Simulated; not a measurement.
# AlIr: vibrational heat capacity

AlIr (space group Pm3̄m, No. 221); a = 2.989 Å. The phonons behind the curve were computed with PBEsol by density-functional perturbation theory on 4 × 4 × 4 wavevectors (a plane-wave cutoff of 420 eV and 12 × 12 × 12 k-points), at the computed lattice constants.

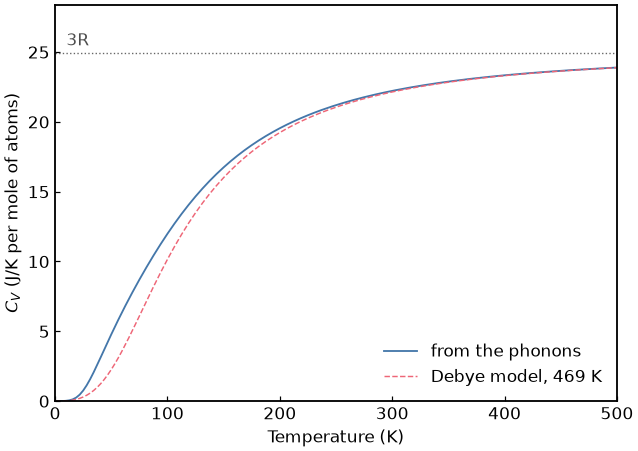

At 300 K the heat capacity is 22.2 J/K per mole of atoms, 89 % of the classical 3R = 24.9. Half of 3R is reached at 104 K and 90 % at 315 K. The highest phonon frequency is 443 cm⁻¹, which corresponds to 637 K: far below that temperature the stiffest modes are hardly excited. The dashed line is a Debye model with 469 K, taken from the second moment of the spectrum. It departs most near 62 K, where it is 2.8 J/K lower than the sum over the computed modes. The calculation is harmonic and at constant volume, so a measured heat capacity at constant pressure lies somewhat higher at high temperature.

Whether AlIr takes this structure at room conditions isn't tested here.

Measured cost: 1.7 min on 4 threads of Arm Neoverse V2, shared host (DFPT phonons, PBEsol, AlIr, 2 atoms, k-mesh 12×12×12, cutoff 420 eV, q-mesh 4×4×4).
